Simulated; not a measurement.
**Run report: CaO, density-of-states calculation**

- system: CaO (Fm-3m, 2 atoms in the cell)
- method: DFT PBE, scalar-relativistic, plane waves, PAW, spin-polarised

The structure derives from a Materials Project entry. It belongs to a series of runs on one base structure; here: as before, with the keys of group xc set back to the reference's. Figures and captions count atoms from 1; the log counts them from 0 in places.

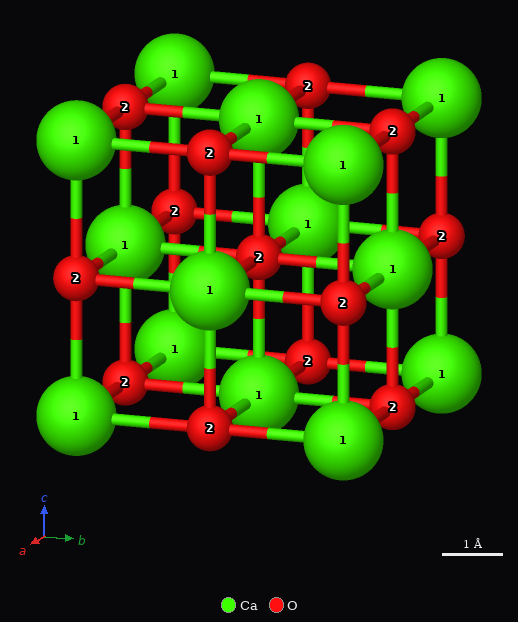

Fig. 1: The structure (ball-and-stick view of the cell 4 times as large as that of the calculation, set on its symmetry axes, seen slightly off an axis; atoms are numbered from 1 in the order of the input).

## Input
```yaml
crystal:
  lattice:
    - [0.0, 2.403555696, 2.403555696]
    - [2.403555696, 0.0, 2.403555696]
    - [2.403555696, 2.403555696, 0.0]
  atoms:
    - { symbol: Ca, position: [0.0, 0.0, 0.0] }
    - { symbol: O, position: [0.5, 0.5, 0.5], spin: 0.1 }
basis:
  ecutwfc: 420
kpoints:
  mp_grid: { grid: [4, 4, 4], shift: [0.5, 0.5, 0] }
hamiltonian:
  xc: pbe
scf:
  occupations: { method: gaussian, width: 0.1 }
  lower_state_search: "off"
  max_iter: 80
  convergence: { dr2_threshold: "1e-10 eV" }
output:
  forces: true
  stress: true
  eigenvalues: true
  populations: true
  dos: { method: smearing }
magnetization:
  spin_polarized: true
```

Hardware: 1 thread of an x86-64 CPU, shared host.

Run as:
```bash
dft run input.yaml --threads 1 --pin off --max-ram 1331MiB --backend cpu --events-out ev --progress --plain --runs-dir out
```

## The program's output
```
Warning: crystal.symmetry: narrowed to the stabiliser of the k-point mesh — unitary ops 48 → 16; excluded 32 operations that carry a point of the 4×4×4 mesh (shift [0.5, 0.5, 0]) off the mesh (the run samples exactly the mesh kpoints.mp_grid names, as under crystal.symmetry.detect: false, and its converged state has the mesh's symmetry, not the crystal's; ε∞, the Born charges and the force constants of a linear response (`dielectric:` by the response, `phonons.method: dfpt`) are averaged over those of the crystal's operations that the state keeps within a tolerance, where `mesh_tensors`, `unaveraged_element` or `gamma_mean_max_change_ev_ang2` stands beside them; a row that `dielectric.field_direction` solves alone is averaged likewise, with nothing beside; a Γ-centred mesh of equal divisions is mapped onto itself by every operation and keeps the whole group, as does a half-shifted one under kpoints.further_shifts: images)
Engine: dft, x86_64-unknown-linux-gnu
Pseudopotentials: kind: paw
Pseudopotential: Ca, paw, valence charge 10, recommended cutoff 420 eV (normal), Ca.paw
Pseudopotential: O, paw, valence charge 6, recommended cutoff 420 eV (normal), O.paw
Functional definition: PBE
  parameter kappa = 0.804
  parameter beta = 0.06672455060314922
  exchange = pbe_x(kappa = kappa, mu = beta*pi^2/3)
  correlation = pbe_c(beta = beta)
Crystal: 2 atoms, lattice volume = 27.771 Å³
Basis set: ecut = 420 eV, 537 PW (Γ), exchange–correlation on 48×48×48 points (8 copies of the dense FFT grid, shifted against one another)
Bands: 13, of which v1, the nominal top of the filled ones, is band 8 counted from 1 (7 counted from 0)
Symmetry: 16 space group operations
k-points: 11 of 64
Non-local potential: Ca, projectors of the file, l = 0: 3, l = 1: 2, l = 2: 2
Non-local potential: O, projectors of the file, l = 0: 2, l = 1: 2, l = 2: 1
PAW form: soft (Blöchl's): semilocal exchange-correlation on the pseudo side does not see the compensation charge
PAW one-centre angular grid: Ca, 110 points (default); XC on 64 Gauss nodes
PAW one-centre angular grid: O, 110 points (default); XC on 64 Gauss nodes
Initial density: superposition of atomic densities (chi_scale 0.1, normalization cell, long waves kept (reshape's long-wave potential 0.00 eV rms))
Starting moments: Σ|m| = 0.1 μB on 1 of 2 sites
Initial wavefunctions: pseudopotential atomic-orbital guess
Functional: x = pbe(κ = 0.804, μ = 0.2195149727645171), c = pbe(β = 0.06672455060314922)
SCF iter   1: F=—  HF=-2388.331042 eV  |F-HF|=—  |Δ(HF+E_count)|=         —  Δρ=5.36e-2 (↑5.36e-2 ↓4.72e-2)  dr2=2.61e0  dr2_m=5.42e-3  M=0.000 μB ∫|m|=0.034 μB  β_m=0.30  ethr=3.10e-3  ⟨swp⟩=6.8  Hψ=1899  notcnv=0
preconditioner: auto → none  [insulator: Δε(μ)=2.385 eV  Ē_g=17.952 eV  σ=0.100 eV  W_gap=1.00  n_scr=8 (ndim 8)  ℏωp=26.4 eV  f_vac=0.000  D(μ)=0.00/eV (n_scr^D=0)  ε∞_Penn≈3.2]
SCF iter   2: F=—  HF=-2387.749694 eV  |F-HF|=—  |Δ(HF+E_count)|=   5.81e-1  Δρ=1.99e-2 (↑1.55e-2 ↓1.99e-2)  dr2=3.96e-1  dr2_m=3.40e-3  M=0.000 μB ∫|m|=0.022 μB  β_m=0.30  ethr=3.10e-3  ⟨swp⟩=3.2  Hψ=729  notcnv=0  defer=22
SCF iter   3: F=—  HF=-2387.699320 eV  |F-HF|=—  |Δ(HF+E_count)|=   5.04e-2  Δρ=1.06e-2 (↑1.06e-2 ↓1.03e-2)  dr2=1.08e-1  dr2_m=1.87e-3  M=0.000 μB ∫|m|=0.019 μB  β_m=0.30  ethr=2.48e-3  ⟨swp⟩=2.5  Hψ=418  notcnv=0  defer=22
SCF iter   4: F=—  HF=-2387.715667 eV  |F-HF|=—  |Δ(HF+E_count)|=   1.63e-2  Δρ=5.43e-3 (↑5.43e-3 ↓4.03e-3)  dr2=9.10e-3  dr2_m=1.11e-3  M=0.000 μB ∫|m|=0.014 μB  β_m=0.30  ethr=6.75e-4  ⟨swp⟩=2.0  Hψ=528  notcnv=0  defer=22
SCF iter   5: F=—  HF=-2387.721683 eV  |F-HF|=—  |Δ(HF+E_count)|=   6.02e-3  Δρ=2.68e-3 (↑9.04e-4 ↓2.68e-3)  dr2=1.61e-3  dr2_m=6.44e-4  M=0.000 μB ∫|m|=0.011 μB  β_m=0.30  ethr=5.69e-5  ⟨swp⟩=2.0  Hψ=416  notcnv=0  defer=22
SCF iter   6: F=—  HF=-2387.721388 eV  |F-HF|=—  |Δ(HF+E_count)|=   2.94e-4  Δρ=1.29e-3 (↑1.16e-3 ↓1.29e-3)  dr2=1.43e-5  dr2_m=3.75e-4  M=0.000 μB ∫|m|=0.009 μB  β_m=0.30  ethr=1.01e-5  ⟨swp⟩=2.7  Hψ=411  notcnv=0  defer=22
SCF iter   7: F=—  HF=-2387.721469 eV  |F-HF|=—  |Δ(HF+E_count)|=   8.07e-5  Δρ=1.00e-3 (↑1.00e-3 ↓8.70e-4)  dr2=7.64e-6  dr2_m=2.21e-4  M=0.000 μB ∫|m|=0.007 μB  β_m=0.30  ethr=8.94e-8  ⟨swp⟩=2.8  Hψ=426  notcnv=0  defer=22
Mixer restart at iter 7: flushing history
spin-set hold released at iteration 7 (site moments contracting): the magnetisation degrees of freedom join the quasi-Newton model from the next iteration; the mixer history was flushed
SCF iter   8: F=—  HF=-2387.721509 eV  |F-HF|=—  |Δ(HF+E_count)|=   4.02e-5  Δρ=7.35e-4 (↑7.06e-4 ↓7.35e-4)  dr2=9.59e-7  dr2_m=1.32e-4  M=0.000 μB ∫|m|=0.006 μB  β_m=0.65  ethr=4.77e-8  ⟨swp⟩=1.5  Hψ=308  notcnv=0  defer=22
SCF iter   9: F=—  HF=-2387.721601 eV  |F-HF|=—  |Δ(HF+E_count)|=   9.15e-5  Δρ=4.62e-4 (↑4.62e-4 ↓2.34e-4)  dr2=1.20e-4  dr2_m=3.32e-6  M=0.000 μB ∫|m|=0.001 μB  β_m=0.48  ethr=6.00e-9  ⟨swp⟩=2.5  Hψ=487  notcnv=0  defer=22
SCF iter  10: F=—  HF=-2387.721574 eV  |F-HF|=—  |Δ(HF+E_count)|=   2.68e-5  Δρ=3.77e-5 (↑3.77e-5 ↓3.76e-5)  dr2=3.26e-8  dr2_m=3.40e-7  M=0.000 μB ∫|m|=0.001 μB  β_m=0.68  ethr=6.00e-9  ⟨swp⟩=3.0  Hψ=499  notcnv=0  defer=22
SCF iter  11: F=—  HF=-2387.721586 eV  |F-HF|=—  |Δ(HF+E_count)|=   1.18e-5  Δρ=1.49e-5 (↑1.35e-5 ↓1.49e-5)  dr2=3.73e-9  dr2_m=4.95e-8  M=0.000 μB ∫|m|=0.000 μB  β_m=0.84  ethr=2.03e-10  ⟨swp⟩=2.0  Hψ=440  notcnv=0  defer=22
SCF iter  12: F=—  HF=-2387.721586 eV  |F-HF|=—  |Δ(HF+E_count)|=   1.15e-7  Δρ=1.70e-6 (↑1.70e-6 ↓9.04e-7)  dr2=9.09e-10  dr2_m=1.75e-10  M=0.000 μB ∫|m|=0.000 μB  β_m=0.76  ethr=2.33e-11  ⟨swp⟩=2.6  Hψ=456  notcnv=0  defer=22
SCF iter  13: F=-2387.721586 eV  HF=-2387.721586 eV  |F-HF|=2.82e-11  |Δ(HF+E_count)|=  3.55e-11  Δρ=2.54e-7 (↑2.54e-7 ↓2.44e-7)  dr2=2.83e-11  dr2_m=1.04e-11  M=0.000 μB ∫|m|=0.000 μB  ethr=1.00e-12  ⟨swp⟩=7.3  Hψ=1441  notcnv=0
WARN: the starting moments were not kept: the SCF closed with an absolute magnetisation of 1.4e-6 μB, where they sum to 0.1 μB in size (1 site). That is at most 0.1 of that sum. Measured as dr2_m measures the in/out step, that magnetisation stands 8.5e-13 eV from none, at or under the dr2_threshold of 1.0e-10 eV: it is no larger than a step whose dr2_m would equal this threshold. The system may hold no moment; this SCF shows only that its start led to no more than that. To try another start: raise the starting moments (crystal.atoms[].spin, magnetization.per_species, magnetization.initial_magnetization, or on a non-collinear deck that types none of these the spinor_matrix: blocks that start its atoms; where the total moment is fixed, keep their sum and leave initial_magnetization as it is; typed ones take the place of any that the run laid by itself, positive ones on a crystal's lanthanoids without a Hubbard term where scf.initial_density.shell_occupations: [] is typed) or, if the notice of its spin-set hold's release reads "site moments contracting" or "site moments show no strong build", lengthen the hold (scf.mixing.spin_hold: { on: { confirm: 4 } }). Each may lead to a state that holds a moment. A second SCF, from the converged charge density, with the starting moments and any scf.initial_density.shell_occupations laid on it anew, would have followed, and was not run: the deck does not ask for one (magnetization.retry_lost_moments is false, the default). To let it run, set magnetization.retry_lost_moments: true and run the deck again, where that key's refused combinations let it; where memory then withholds it, that run's warning says so.
SCF 1 converged in 13 iterations: F = -2387.721586 eV  dr2 = 2.83e-11
  greatest PAW one-centre occupation: 0.995 electrons in one spin orbital (limit 2), on the Ca atom at site 0 (counted from 0), in its partial waves of l = 0
```

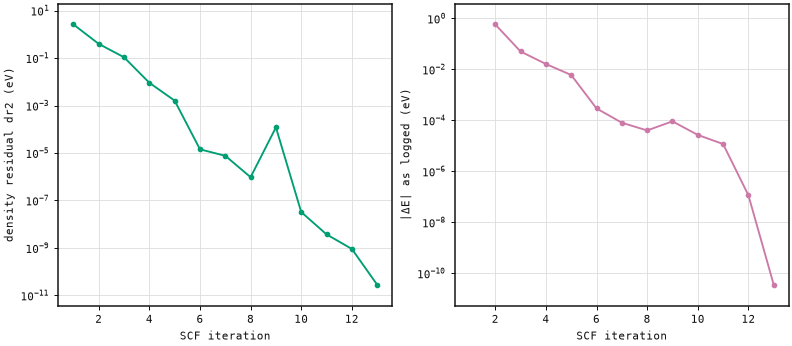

Fig. 2: Convergence of the self-consistent field: density residual dr2 and size of the energy change against the SCF iteration. The residual comes down, with one marked jump up, by a factor of about 150, at step 9.

```
SCF converged after 13 iterations
Magnetization: 0.0000 μB (8.0000 up, 8.0000 down)
Absolute magnetization: 0.0000 μB (∫|ρ↑−ρ↓|, with the PAW one-centre terms)
Spin contamination: 0.0000 ħ² per cell (⟨S²⟩ above its minimum at these occupations)
Per-site moments (μB) at R_I (Å): [(7.190282417514494e-9, 0.9914667246000002), (4.677489068845923e-7, 0.9914667246000002)]
Free energy (F): -2387.721586 eV
Harris-Foulkes:  -2387.721586 eV  (|F-HF|=2.82e-11)
Internal energy: -2387.721586 eV  (E = F + TS)
E sigma→0 (E₀):  -2387.721586 eV
Fermi energy:    9.598719 eV
--- Per-component energies (eV) ---
  E_band       = -101.011972
  E_kinetic    = 456.203360
  E_local      = -891.810258  (includes V_loc(G=0)·N_el)
  E_nonlocal   = 111.496778
  E_hartree    = 295.768538
  E_xc         = -213.313377
  E_vxc        = -268.381964  (∫ρ·V_xc dr)
  E_paw        = -1016.306916  (= ΣΔE_a)
  E_vpaw       = -100.059452  (= ΣTr[D̂ρ^β])
  E_aug_tail   = 0.002428  (compensation charges beyond the density's cutoff)
  E_ewald      = -1129.762138
  E_smearing   = -0.000000  (= −TS)
  E_closure    = 0.000000  (closes the sum)
  Σ components = -2387.721586   (vs F -2387.721586, Δ=0.00e0)
--- Forces (eV/Å), atoms counted from 1 ---
  atom   1  Ca    -0.00000000     0.00000000     0.00000000
  atom   2  O      0.00000000    -0.00000000     0.00000000
  max |Σ_I F_I| component: 1.28e-29 eV/Å
--- Stress (GPa, compression-positive) ---
        1.619502       0.000000       0.000000
        0.000000       1.619502       0.000000
        0.000000       0.000000       1.564234
  P = ⅓ Tr σ = 1.6011 GPa (16.011 kbar)
--- Band table (eV; the first three rows and the last of 22) ---
  k-point 0 ↑: bands = ["-29.9314", "-10.9302", "-10.7500", "-10.7500", "-7.5711", "6.8604", "7.5693", "7.5693", "13.1631", "13.4019", "14.4918", "14.4918", "15.5774"]
  k-point 1 ↑: bands = ["-29.9145", "-11.1471", "-10.7863", "-10.7203", "-7.3540", "6.5168", "7.1191", "7.4157", "13.7082", "13.8490", "14.3815", "14.9592", "16.1111"]
  k-point 2 ↑: bands = ["-29.8494", "-11.6970", "-10.8539", "-10.7706", "-6.7879", "5.3563", "6.5445", "6.6522", "14.4735", "15.2310", "15.7869", "16.5300", "18.0279"]
  k-point 10 ↓: bands = ["-29.8204", "-11.2740", "-11.2105", "-10.8814", "-7.2283", "6.3578", "6.4808", "6.9092", "12.8339", "15.6850", "16.2530", "16.7367", "17.4205"]
--- Löwdin populations: 2 sites ---
  site symbol       q [e]    m [muB]
     0     Ca      8.3538    -0.0000
     1      O      7.3318     0.0000
  spilling = 0.019654 (of n_electrons = 16.000000)
```

## File populations.tsv
```
# site	symbol	l	j	q_up	q_dn
# orbitals = lowdin
# n_electrons = 16.000000
# spilling = 0.019654
0	Ca	0_3S	-	0.988759	0.988759
0	Ca	0_4S	-	0.196057	0.196058
0	Ca	1_3P	-	2.992069	2.992069
1	O	0_2S	-	0.935040	0.935040
1	O	1_2P	-	2.730842	2.730842
```

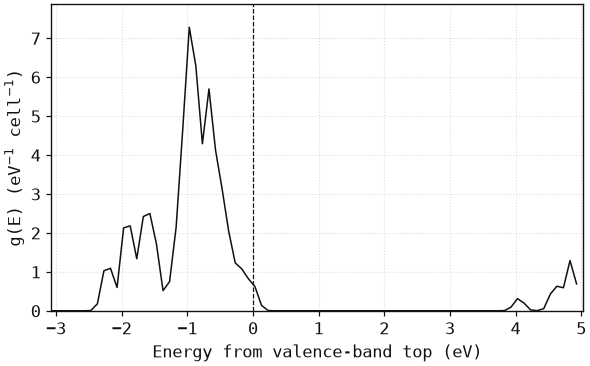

Fig. 3: Density of states, with energies from the valence-band top. There is a gap of 4.06 eV on the k-point mesh.

## Results in brief

- outcome: converged
- space group (tolerance 0.01 Å): Fm-3m (225)
- electrons treated: 16
- free energy: −2387.7216 eV
- Fermi energy: 9.599 eV
- gap on the k-point mesh: 4.06 eV
- net moment of the cell: 0.00 μB
- integrated absolute moment: 0.00 μB
- pressure: 1.60 GPa
- largest force (length of the vector): under 0.001 eV/Å
- wall time: 2.7 s
- peak memory: 0.27 GiB

## Remarks

Warnings of the run: some starting moments were not kept; the k-point mesh lowers the symmetry that the run can use.
